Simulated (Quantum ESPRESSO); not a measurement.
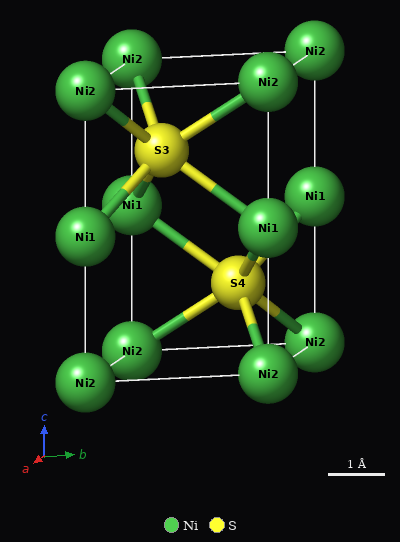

*The structure as given in the input (ball-and-stick view of the cell of the calculation, seen slightly off an axis; atoms are numbered from 1 in the order of the input).*

## Relaxation of cell and atoms, with input and output: NiS (part 1 of 2)

- system: NiS (P6₃/mmc, 4 atoms in the cell)
- method: Kohn-Sham DFT of a periodic cell, PBE with D3(BJ), PseudoDojo 0.4.1 SR PBE standard, spin-polarised (Quantum ESPRESSO 7.5)

The structure derives from an entry of the Crystallography Open Database.

The input
```
&CONTROL
  calculation = 'vc-relax'
  prefix = 'pwscf'
  outdir = './tmp'
  pseudo_dir = './pseudo'
  tprnfor = .true.
  tstress = .true.
  disk_io = 'low'
  nstep = 40
  forc_conv_thr = 0.0004
  etot_conv_thr = 1d-05
/
&SYSTEM
  ibrav = 0
  nat = 4
  ntyp = 2
  ecutwfc = 98
  nbnd = 36
  occupations = 'smearing'
  smearing = 'fd'
  degauss = 0.00367493
  nspin = 2
  starting_magnetization(1) = 0.0556
  starting_magnetization(2) = 0
  vdw_corr = 'grimme-d3'
  dftd3_version = 4
/
&ELECTRONS
  conv_thr = 8d-10
  electron_maxstep = 120
  mixing_beta = 0.3
/
&IONS
  ion_dynamics = 'bfgs'
/
&CELL
  cell_dynamics = 'bfgs'
  press = 0
  press_conv_thr = 0.3
/
ATOMIC_SPECIES
Ni    58.6934 Ni.upf
S     32.0600 S.upf
CELL_PARAMETERS bohr
   6.4723119768    0.0000000000    0.0000000000
  -3.2361559884    5.6051865932    0.0000000000
   0.0000000000    0.0000000000   10.0911375055
ATOMIC_POSITIONS bohr
Ni     0.0000000000    0.0000000000    5.0455687528
Ni     0.0000000000    0.0000000000    0.0000000000
S      3.2361559887    1.8683955309    7.5683531291
S     -0.0000000003    3.7367910623    2.5227843764
K_POINTS automatic
5 5 3 0 0 0
```

Run on 1 thread of Arm Neoverse V2, 24 GiB of memory available, shared host.

Launched with:
```bash
OMP_NUM_THREADS=1 pw.x -in pw.in > pw.out
```

Output
```
This program is part of the open-source Quantum ESPRESSO suite
     for quantum simulation of materials; please cite
         "P. Giannozzi et al., J. Phys.:Condens. Matter 21 395502 (2009);
         "P. Giannozzi et al., J. Phys.:Condens. Matter 29 465901 (2017);
         "P. Giannozzi et al., J. Chem. Phys. 152 154105 (2020);
          URL
     in publications or presentations arising from this work. More details at

     Message from routine setup:
     using ibrav=0 with symmetry is DISCOURAGED, use correct ibrav instead

     G-vector sticks info
     --------------------
     sticks:   dense  smooth     PW     G-vecs:    dense   smooth      PW
     Sum        1135    1135    313                48081    48081    7221

     Using Slab Decomposition

     bravais-lattice index     =            0
     lattice parameter (alat)  =       6.4723  a.u.
     unit-cell volume          =     366.0915 (a.u.)^3
     number of atoms/cell      =            4
     number of atomic types    =            2
     number of electrons       =        48.00
     number of Kohn-Sham states=           36
     kinetic-energy cutoff     =      98.0000  Ry
     charge density cutoff     =     392.0000  Ry
     scf convergence threshold =      8.0E-10
     mixing beta               =       0.3000
     number of iterations used =            8  plain     mixing
     energy convergence thresh.=      1.0E-05
     force convergence thresh. =      4.0E-04
     press convergence thresh. =      3.0E-01
     Exchange-correlation= PBE
                           (   1   4   3   4   0   0   0)
     nstep                     =           40

     celldm(1)=   6.472312  celldm(2)=   0.000000  celldm(3)=   0.000000
     celldm(4)=   0.000000  celldm(5)=   0.000000  celldm(6)=   0.000000

     crystal axes: (cart. coord. in units of alat)
               a(1) = (   1.000000   0.000000   0.000000 )
               a(2) = (  -0.500000   0.866025   0.000000 )
               a(3) = (   0.000000   0.000000   1.559124 )

     reciprocal axes: (cart. coord. in units 2 pi/alat)
               b(1) = (  1.000000  0.577350 -0.000000 )
               b(2) = (  0.000000  1.154701  0.000000 )
               b(3) = (  0.000000 -0.000000  0.641386 )

     PseudoPot. # 1 for Ni read from file:
     Ni.upf
     Pseudo is Norm-conserving + core correction, Zval = 18.0
     Generated using ONCVPSP code by D. R. Hamann
     Using radial grid of 1372 points,  6 beta functions with:
                l(1) =   0
                l(2) =   0
                l(3) =   1
                l(4) =   1
                l(5) =   2
                l(6) =   2

     PseudoPot. # 2 for S  read from file:
     S.upf
     Pseudo is Norm-conserving + core correction, Zval =  6.0
     Generated using ONCVPSP code by D. R. Hamann
     Using radial grid of 1146 points,  6 beta functions with:
                l(1) =   0
                l(2) =   0
                l(3) =   1
                l(4) =   1
                l(5) =   2
                l(6) =   2

     atomic species   valence    mass     pseudopotential
     Ni               18.00    58.69340     Ni( 1.00)
     S                 6.00    32.06000     S ( 1.00)

     Starting magnetic structure
     atomic species   magnetization
     Ni              0.056
     S               0.000

     24 Sym. Ops., with inversion, found (12 have fractional translation)

   Cartesian axes

     site n.     atom                  positions (alat units)
         1        Ni     tau(   1) = (   0.0000000   0.0000000   0.7795620  )
         2        Ni     tau(   2) = (   0.0000000   0.0000000   0.0000000  )
         3        S      tau(   3) = (   0.5000000   0.2886751   1.1693431  )
         4        S      tau(   4) = (  -0.0000000   0.5773503   0.3897810  )

     --------------------------------------------
     DFT-D3 Dispersion Correction (3-body terms):
     --------------------------------------------
       Reference C6 values for interpolation:

         atom   Coordination number   C6
         S          0.000           268.01
         S          0.995           261.99
         S          1.990           251.62
         Ni         0.000          1149.49
         Ni         1.794           356.66
         Ni         6.546           257.56
         Ni         6.292           283.75

       Values used:

         atom   Coordination number  R0_AB[au]  C6      C8
         Ni         6.397            3.162    270.51  22666.55
         Ni         6.397            3.162    270.51  22666.55
         S          5.851            3.128    251.62  12327.25
         S          5.851            3.128    251.62  12327.25

         Molecular C6 ( Ry / a.u.^6 ) =      4154.77

     number of k points=    10  Fermi-Dirac smearing, width (Ry)=  0.0037
                       cart. coord. in units 2pi/alat
        k(    1) = (   0.0000000   0.0000000   0.0000000), wk =   0.0133333
        k(    2) = (   0.0000000   0.0000000   0.2137953), wk =   0.0266667
        k(    3) = (   0.0000000   0.2309401   0.0000000), wk =   0.0800000
        k(    4) = (   0.0000000   0.2309401   0.2137953), wk =   0.1600000
        k(    5) = (   0.0000000   0.4618802   0.0000000), wk =   0.0800000
        k(    6) = (   0.0000000   0.4618802   0.2137953), wk =   0.1600000
        k(    7) = (   0.2000000   0.3464102   0.0000000), wk =   0.0800000
        k(    8) = (   0.2000000   0.3464102   0.2137953), wk =   0.1600000
        k(    9) = (   0.2000000   0.5773503   0.0000000), wk =   0.0800000
        k(   10) = (   0.2000000   0.5773503   0.2137953), wk =   0.1600000

     Dense  grid:    48081 G-vectors     FFT dimensions: (  45,  45,  64)

     Generating pointlists ...
     new r_m :   0.2874 (alat units)  1.8598 (a.u.) for type    1
     new r_m :   0.2874 (alat units)  1.8598 (a.u.) for type    2

     Initial potential from superposition of free atoms

     starting charge      47.9995, renormalised to      48.0000
     Starting wfcs are   28 randomized atomic wfcs +    8 random wfcs

     Self-consistent Calculation

     iteration #  1     ecut=    98.00 Ry     beta= 0.30
     Davidson diagonalization with overlap
     ethr =  1.00E-02,  avg # of iterations =  5.0

     total energy              =    -715.30124972 Ry
     estimated scf accuracy    <       0.63612393 Ry

     total magnetization       =     0.65 Bohr mag/cell
     absolute magnetization    =     0.65 Bohr mag/cell

     iteration #  2     ecut=    98.00 Ry     beta= 0.30
     Davidson diagonalization with overlap
     ethr =  1.33E-03,  avg # of iterations =  2.4

     total energy              =    -715.43914316 Ry
     estimated scf accuracy    <       0.47025122 Ry

     total magnetization       =     1.09 Bohr mag/cell
     absolute magnetization    =     1.10 Bohr mag/cell

     iteration #  3     ecut=    98.00 Ry     beta= 0.30
     Davidson diagonalization with overlap
     ethr =  9.80E-04,  avg # of iterations =  1.0

     total energy              =    -715.49420740 Ry
     estimated scf accuracy    <       0.02637984 Ry

     total magnetization       =     0.74 Bohr mag/cell
     absolute magnetization    =     0.75 Bohr mag/cell

     iteration #  4     ecut=    98.00 Ry     beta= 0.30
     Davidson diagonalization with overlap
     ethr =  5.50E-05,  avg # of iterations =  3.8

     total energy              =    -715.49811809 Ry
     estimated scf accuracy    <       0.00888521 Ry

     total magnetization       =     0.41 Bohr mag/cell
     absolute magnetization    =     0.43 Bohr mag/cell

     iteration #  5     ecut=    98.00 Ry     beta= 0.30
     Davidson diagonalization with overlap
     ethr =  1.85E-05,  avg # of iterations =  1.2

     total energy              =    -715.49845002 Ry
     estimated scf accuracy    <       0.00224664 Ry

     total magnetization       =     0.40 Bohr mag/cell
     absolute magnetization    =     0.41 Bohr mag/cell

     iteration #  6     ecut=    98.00 Ry     beta= 0.30
     Davidson diagonalization with overlap
     ethr =  4.68E-06,  avg # of iterations =  2.8

     total energy              =    -715.49891323 Ry
     estimated scf accuracy    <       0.00179956 Ry

     total magnetization       =     0.24 Bohr mag/cell
     absolute magnetization    =     0.25 Bohr mag/cell

     iteration #  7     ecut=    98.00 Ry     beta= 0.30
     Davidson diagonalization with overlap
     ethr =  3.75E-06,  avg # of iterations =  2.0

     total energy              =    -715.49944709 Ry
     estimated scf accuracy    <       0.00030301 Ry

     total magnetization       =     0.30 Bohr mag/cell
     absolute magnetization    =     0.30 Bohr mag/cell

     iteration #  8     ecut=    98.00 Ry     beta= 0.30
     Davidson diagonalization with overlap
     ethr =  6.31E-07,  avg # of iterations =  2.2

     total energy              =    -715.49957062 Ry
     estimated scf accuracy    <       0.00007701 Ry

     total magnetization       =     0.22 Bohr mag/cell
     absolute magnetization    =     0.22 Bohr mag/cell

     iteration #  9     ecut=    98.00 Ry     beta= 0.30
     Davidson diagonalization with overlap
     ethr =  1.60E-07,  avg # of iterations =  2.1

     total energy              =    -715.49966431 Ry
     estimated scf accuracy    <       0.00000583 Ry

     total magnetization       =     0.15 Bohr mag/cell
     absolute magnetization    =     0.15 Bohr mag/cell

     iteration # 10     ecut=    98.00 Ry     beta= 0.30
     Davidson diagonalization with overlap
     ethr =  1.21E-08,  avg # of iterations =  2.3

     total energy              =    -715.49964882 Ry
     estimated scf accuracy    <       0.00000645 Ry

     total magnetization       =     0.13 Bohr mag/cell
     absolute magnetization    =     0.13 Bohr mag/cell

[... 58 further cycles ...]
     iteration #  5     ecut=    98.00 Ry     beta= 0.30
     Davidson diagonalization with overlap
     ethr =  1.04E-05,  avg # of iterations =  1.5

     total energy              =    -715.50354408 Ry
     estimated scf accuracy    <       0.00095231 Ry

     total magnetization       =     0.00 Bohr mag/cell
     absolute magnetization    =     0.00 Bohr mag/cell

     iteration #  6     ecut=    98.00 Ry     beta= 0.30
     Davidson diagonalization with overlap
     ethr =  1.98E-06,  avg # of iterations =  2.2

     total energy              =    -715.50373317 Ry
     estimated scf accuracy    <       0.00003502 Ry

     total magnetization       =     0.00 Bohr mag/cell
     absolute magnetization    =     0.00 Bohr mag/cell

     iteration #  7     ecut=    98.00 Ry     beta= 0.30
     Davidson diagonalization with overlap
     ethr =  7.30E-08,  avg # of iterations =  2.0

     total energy              =    -715.50373852 Ry
     estimated scf accuracy    <       0.00000849 Ry

     total magnetization       =     0.00 Bohr mag/cell
     absolute magnetization    =     0.00 Bohr mag/cell

     iteration #  8     ecut=    98.00 Ry     beta= 0.30
     Davidson diagonalization with overlap
     ethr =  1.77E-08,  avg # of iterations =  2.0

     total energy              =    -715.50373950 Ry
     estimated scf accuracy    <       0.00000012 Ry

     total magnetization       =     0.00 Bohr mag/cell
     absolute magnetization    =     0.00 Bohr mag/cell

     iteration #  9     ecut=    98.00 Ry     beta= 0.30
     Davidson diagonalization with overlap
     ethr =  2.55E-10,  avg # of iterations =  3.0

     total energy              =    -715.50373955 Ry
     estimated scf accuracy    <       0.00000012 Ry

     total magnetization       =     0.00 Bohr mag/cell
     absolute magnetization    =     0.00 Bohr mag/cell

     iteration # 10     ecut=    98.00 Ry     beta= 0.30
     Davidson diagonalization with overlap
     ethr =  2.55E-10,  avg # of iterations =  2.0

     total energy              =    -715.50373956 Ry
     estimated scf accuracy    <       0.00000001 Ry

     total magnetization       =     0.00 Bohr mag/cell
     absolute magnetization    =     0.00 Bohr mag/cell

     iteration # 11     ecut=    98.00 Ry     beta= 0.30
     Davidson diagonalization with overlap
     ethr =  3.12E-11,  avg # of iterations =  2.0

     total energy              =    -715.50373956 Ry
     estimated scf accuracy    <          7.1E-10 Ry

     total magnetization       =     0.00 Bohr mag/cell
     absolute magnetization    =     0.00 Bohr mag/cell

     iteration # 12     ecut=    98.00 Ry     beta= 0.30
     Davidson diagonalization with overlap
     ethr =  1.49E-12,  avg # of iterations =  2.0

     total energy              =    -715.50373956 Ry
     estimated scf accuracy    <          9.8E-11 Ry

     total magnetization       =     0.00 Bohr mag/cell
     absolute magnetization    =     0.00 Bohr mag/cell

     iteration # 13     ecut=    98.00 Ry     beta= 0.30
     Davidson diagonalization with overlap
     ethr =  2.04E-13,  avg # of iterations =  2.0

     total energy              =    -715.50373956 Ry
     estimated scf accuracy    <          1.4E-11 Ry

     total magnetization       =     0.00 Bohr mag/cell
     absolute magnetization    =     0.00 Bohr mag/cell

     iteration # 14     ecut=    98.00 Ry     beta= 0.30
     Davidson diagonalization with overlap
     ethr =  1.00E-13,  avg # of iterations =  1.1

     Magnetic moment per site  (integrated on atomic sphere of radius R)
     atom   1 (R=0.283)  charge= 16.4177  magn=  0.0000
     atom   2 (R=0.283)  charge= 16.4177  magn=  0.0000
     atom   3 (R=0.283)  charge=  3.9653  magn=  0.0000
     atom   4 (R=0.283)  charge=  3.9653  magn=  0.0000

     End of self-consistent calculation

 ------ SPIN UP ------------
```

Time and hardware: the PBE+D3(BJ) cell relaxation behind this (4 atoms in its input) took 8.5 min on one thread of Arm Neoverse V2. The machine was shared with other jobs.
